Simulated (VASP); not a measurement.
Ga₂O₃: single-point calculation (part 1 of 2)

System: Ga₂O₃ (C2/m, 10 atoms in the cell).
Method: Kohn-Sham DFT of a periodic cell, PBE, VASP PAW PBE potentials, recommended, no spin polarisation (VASP 6.6.1).

The structure derives from an entry of the Crystallography Open Database. It belongs to a series of runs on one base structure; here: grid = ENCUT=340 k=8x8x4 ISMEAR=0 SIGMA=0.05 PREC=Accurate EDIFF=1e-07 LREAL=False ADDGRID=False LASPH=True.

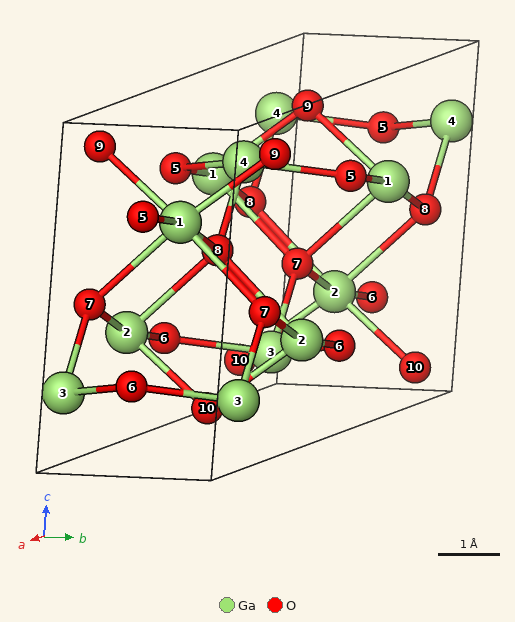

The input geometry (ball-and-stick view of the cell 2 times as large as that of the calculation, set on its symmetry axes, seen slightly off an axis; atoms are numbered from 1 in the order of the input). Near neighbours in the crystal (not all of them lie inside the picture): Ga has 6 O at 1.94 to 2.07 Å; Ga has 4 O at 1.83 to 1.86 Å; O has 3 Ga at 1.83 to 1.94 Å; O has 4 Ga at 1.86 to 2.07 Å.

## INCAR
```
PREC = Accurate
ENCUT = 340
EDIFF = 1E-7
ISMEAR = 0
SIGMA = 0.05
LREAL = False
LASPH = True
NELM = 100
ALGO = Normal
ISIF = 2
LWAVE = False
LCHARG = False
GGA = PE
NBANDS = 55
ADDGRID = False
```

## KPOINTS
```
Automatic mesh
0
Gamma
  8 8 4
```

## POSCAR
```
Ga2O3
1.0
    6.1070000000     -1.5185500000      0.0000000000
    6.1070000000      1.5185500000      0.0000000000
   -1.3859888959      0.0000000000      5.6300087380
Ga O
4 6
Direct
    0.3413400000      0.3413400000      0.6859800000
    0.6586600000      0.6586600000      0.3140200000
    0.9095000000      0.9095000000      0.2054000000
    0.0905000000      0.0905000000      0.7946000000
    0.5041000000      0.5041000000      0.7434000000
    0.4959000000      0.4959000000      0.2566000000
    0.8267000000      0.8267000000      0.4368000000
    0.1733000000      0.1733000000      0.5632000000
    0.8355000000      0.8355000000      0.8902000000
    0.1645000000      0.1645000000      0.1098000000
```

Run as:
```bash
cat potpaw_PBE.64/Ga_d/POTCAR potpaw_PBE.64/O/POTCAR > POTCAR
mpirun -np 1 vasp_std > vasp.out
```

## OSZICAR
```
N       E                     dE             d eps       ncg     rms          rms(c)
DAV:   1     0.100748920002E+04    0.10075E+04   -0.30853E+04 10115   0.230E+03
DAV:   2     0.129841250804E+03   -0.87765E+03   -0.82536E+03  9212   0.654E+02
DAV:   3    -0.548768639134E+02   -0.18472E+03   -0.18020E+03  9743   0.213E+02
DAV:   4    -0.679884636501E+02   -0.13112E+02   -0.12993E+02 11235   0.639E+01
DAV:   5    -0.683356743728E+02   -0.34721E+00   -0.34662E+00 10383   0.104E+01    0.165E+01
DAV:   6    -0.598744171894E+02    0.84613E+01   -0.24858E+01 16044   0.573E+01    0.514E+00
DAV:   7    -0.599757399929E+02   -0.10132E+00   -0.30148E+00  9554   0.880E+00    0.361E+00
DAV:   8    -0.599444097595E+02    0.31330E-01   -0.49876E-01 12900   0.805E+00    0.127E+00
DAV:   9    -0.599093355321E+02    0.35074E-01   -0.14819E-01 12986   0.553E+00    0.209E-01
DAV:  10    -0.599110480687E+02   -0.17125E-02   -0.21164E-02 12069   0.112E+00    0.171E-01
DAV:  11    -0.599113228282E+02   -0.27476E-03   -0.28641E-03  9998   0.558E-01    0.784E-02
DAV:  12    -0.599114036554E+02   -0.80827E-04   -0.71281E-04 12558   0.437E-01    0.159E-02
DAV:  13    -0.599114160473E+02   -0.12392E-04   -0.11203E-04 13348   0.955E-02    0.952E-03
DAV:  14    -0.599114165654E+02   -0.51817E-06   -0.34293E-05 12981   0.495E-02    0.764E-03
DAV:  15    -0.599114157803E+02    0.78519E-06   -0.50990E-06 12646   0.232E-02    0.228E-03
DAV:  16    -0.599114156659E+02    0.11437E-06   -0.11970E-06  9496   0.911E-03    0.897E-04
DAV:  17    -0.599114155605E+02    0.10542E-06   -0.99498E-08  6362   0.571E-03    0.276E-04
DAV:  18    -0.599114155717E+02   -0.11252E-07   -0.59671E-08  5676   0.184E-03
   1 F= -.59911416E+02 E0= -.59911416E+02  d E =-.404138E-12
```

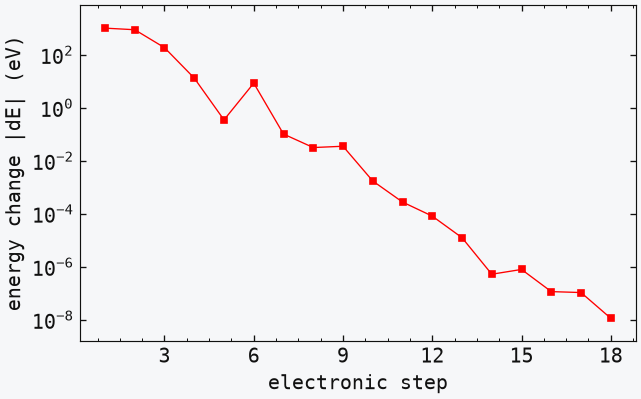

Convergence of the self-consistent field: energy change |dE| against the electronic step. It takes 18 electronic steps. The density is held fixed in the first few steps, and dE rises again when its update begins.

## Parts of OUTCAR
```
PREC = Accurate
   ENCUT = 340
   EDIFF = 1E-7
   ISMEAR = 0
   LREAL = False
   LASPH = True
   NELM = 100
   ISIF = 2
   GGA = PE

 Found     78 irreducible k-points:

 Following reciprocal coordinates:
            Coordinates               Weight
  0.000000  0.000000  0.000000      1.000000
  0.125000  0.000000  0.000000      4.000000
  0.250000  0.000000  0.000000      4.000000
  0.375000  0.000000  0.000000      4.000000
  0.500000  0.000000  0.000000      2.000000
  0.125000  0.125000  0.000000      2.000000
   k-points           NKPTS =     78   k-points in BZ     NKDIM =     78   number of bands    NBANDS=     55
   number of dos      NEDOS =    301   number of ions     NIONS =     10
   total plane-waves  NPLWV =  57600
   dimension x,y,z NGX =    40 NGY =   40 NGZ =   36
   dimension x,y,z NGXF=    80 NGYF=   80 NGZF=   72
   ions per type =               4   6
   NGX,Y,Z   is equivalent  to a cutoff of  10.57, 10.57, 10.32 a.u.
   NGXF,Y,Z  is equivalent  to a cutoff of  21.13, 21.13, 20.64 a.u.
 SYSTEM =  unknown system
   PREC   = accura    normal or accurate (medium, high low for compatibility)
   ISTART =      0    job   : 0-new  1-cont  2-samecut
   ICHARG =      2    charge: 1-file 2-atom 10-const
   ISPIN  =      1    spin polarized calculation?
   LNONCOLLINEAR =      F non collinear calculations
   LSORBIT =      F    spin-orbit coupling
   LASPH  =      T    aspherical Exc in radial PAW
   ENCUT  =  340.0 eV  24.99 Ry    5.00 a.u.   9.46  9.46  8.72*2*pi/ulx,y,z
   NELM   =    100;   NELMIN=  2; NELMDL= -5     # of ELM steps
   EDIFF  = 0.1E-06   stopping-criterion for ELM
   LREAL  =      F    real-space projection
   EDIFFG = 0.1E-05   stopping-criterion for IOM
   NSW    =      0    number of steps for IOM
   IBRION =     -1    ionic relax: 0-MD 1-quasi-New 2-CG
   NFREE  =      0    steps in history (QN), initial steepest desc. (CG)
   ISIF   =      2    stress and relaxation
   ISYM   =      2    0-nonsym 1-usesym 2-fastsym
   POTIM  = 0.5000    time-step for ionic-motion
   TEBEG  =    0.0;   TEEND  =   0.0 temperature during run
   PSTRESS=    0.0 pullay stress
   NELECT =      88.0000    total number of electrons
   NUPDOWN=      -1.0000    fix difference up-down
   EMIN   =  10.00;   EMAX   =-10.00  energy-range for DOS
   EFERMI =   0.00;   METHOD = LEGACY
   ISMEAR =     0;   SIGMA  =   0.05  broadening in eV -4-tet -1-fermi 0-gaus
   EFERMI_NEDOS =   21; number of points for ismear=-14 and -15
   IALGO  =     38    algorithm
   IMIX   =      4    mixing-type and parameters
     AMIX     =   0.40;   BMIX     =  1.00
     AMIX_MAG =   1.60;   BMIX_MAG =  1.00
  volume/ion in A,a.u.               =      10.44        70.47
  Fermi-wavevector in a.u.,A,eV,Ry     =   1.546335  2.922150 32.533613  2.391153
  Thomas-Fermi vector in A             =   2.651586
   LORBIT       =      0    0 simple, 1 ext, 2 COOP (PROOUT), +10 PAW based schemes
   GGA     = PE    functional components
   LHFCALC =     F    Hartree Fock is set to
   AEXX    =    0.0000 exact exchange contribution
   IVDW    =     0    specifies the selected vdW correction
   LEPSILON=     F    determine dielectric tensor
   LRPA    =     F    only Hartree local field effects (RPA)
 non-spin polarized calculation
 Gauss-broadening in eV      SIGMA  =   0.05
  energy-cutoff  :      340.00
  volume of cell :      104.42
 maximum number of plane-waves:      1512
 NGX is ok and might be reduce to    40
   NGX = 19   NGY = 19   NGZ = 17

 number of electron      88.0000001 magnetization

 Free energy of the ion-electron system (eV)
  ---------------------------------------------------
  ext. energy  EPLUGINS =         0.00000000
  ---------------------------------------------------
  free energy    TOTEN  =       -59.91141557 eV

  energy without entropy =      -59.91141557  energy(sigma->0) =      -59.91141557

 E-fermi :   4.1032     XC(G=0): -11.6366     alpha+bet :-12.7042

 val. band max:        3.8743408310   @ k =   0.5000   0.3750   0.5000
 cond. band min:       6.2833192620   @ k =   0.0000   0.0000   0.0000
 fundamental gap:      2.4089784310
 Fermi energy:         4.1032429933

 k-point     1 :       0.0000    0.0000    0.0000
  band No.  band energies     occupation
      1     -15.1101      2.00000
      2     -13.9452      2.00000
      3     -13.9113      2.00000
      4     -13.7912      2.00000
      5     -13.3219      2.00000
      6     -13.3046      2.00000
      7      -8.9383      2.00000
      8      -8.9082      2.00000
      9      -8.9029      2.00000
     10      -8.8497      2.00000
     11      -8.7197      2.00000
     12      -8.7106      2.00000
     13      -8.7035      2.00000
     14      -8.6929      2.00000
     15      -8.6403      2.00000
     16      -8.5044      2.00000
     17      -8.4961      2.00000
     18      -8.4890      2.00000
     19      -8.4633      2.00000
     20      -8.4523      2.00000
     21      -8.4300      2.00000
     22      -8.4175      2.00000
     23      -8.3593      2.00000
     24      -8.2858      2.00000
     25      -8.1360      2.00000
     26      -8.0963      2.00000
     27      -3.1452      2.00000
     28      -2.0578      2.00000
     29      -0.8834      2.00000
     30      -0.3058      2.00000
     31       0.3390      2.00000
     32       1.1861      2.00000
     33       1.2728      2.00000
     34       1.6570      2.00000
     35       1.8870      2.00000
     36       1.9638      2.00000
     37       2.2363      2.00000
     38       2.2776      2.00000
     39       2.8950      2.00000
     40       3.1897      2.00000
     41       3.1988      2.00000
     42       3.4036      2.00000
     43       3.5715      2.00000
     44       3.8450      2.00000
     45       6.2833      0.00000
     46       9.6223      0.00000
     47      10.6594      0.00000
     48      10.6843      0.00000
     49      11.7100      0.00000
     50      12.6681      0.00000
     51      13.3440      0.00000
     52      13.4006      0.00000
     53      15.2350      0.00000
     54      16.3043      0.00000
     55      16.6284      0.00000

 k-point     2 :       0.1250    0.0000    0.0000
  band No.  band energies     occupation
      1     -14.9891      2.00000
      2     -13.9162      2.00000
      3     -13.8963      2.00000
      4     -13.7086      2.00000
      5     -13.3253      2.00000
      6     -13.3051      2.00000
      7      -8.9288      2.00000
      8      -8.9005      2.00000
      9      -8.8631      2.00000
     10      -8.8142      2.00000
     11      -8.7483      2.00000
     12      -8.7343      2.00000
     13      -8.6789      2.00000
     14      -8.6619      2.00000
     15      -8.6132      2.00000
     16      -8.5676      2.00000
     17      -8.5429      2.00000
     18      -8.4929      2.00000
     19      -8.4557      2.00000
     20      -8.4162      2.00000
     21      -8.4104      2.00000
     22      -8.3336      2.00000
     23      -8.3158      2.00000
     24      -8.2312      2.00000
     25      -8.1745      2.00000
     26      -7.9854      2.00000
     27      -3.0694      2.00000
     28      -2.0469      2.00000
     29      -1.2509      2.00000
     30      -0.3470      2.00000
     31       0.1732      2.00000
     32       0.9452      2.00000
     33       1.3324      2.00000
     34       1.3515      2.00000
     35       1.7561      2.00000
     36       1.8429      2.00000
     37       2.1389      2.00000
     38       2.2175      2.00000
     39       2.4029      2.00000
     40       2.8242      2.00000
     41       2.9816      2.00000
     42       3.3105      2.00000
     43       3.4895      2.00000
     44       3.8374      2.00000
     45       7.1297      0.00000
     46       9.8907      0.00000
     47      10.9018      0.00000
     48      11.1979      0.00000
     49      12.1959      0.00000
     50      12.6399      0.00000
     51      13.3781      0.00000
     52      13.8046      0.00000
     53      15.0554      0.00000
     54      15.4434      0.00000
     55      15.6367      0.00000
```
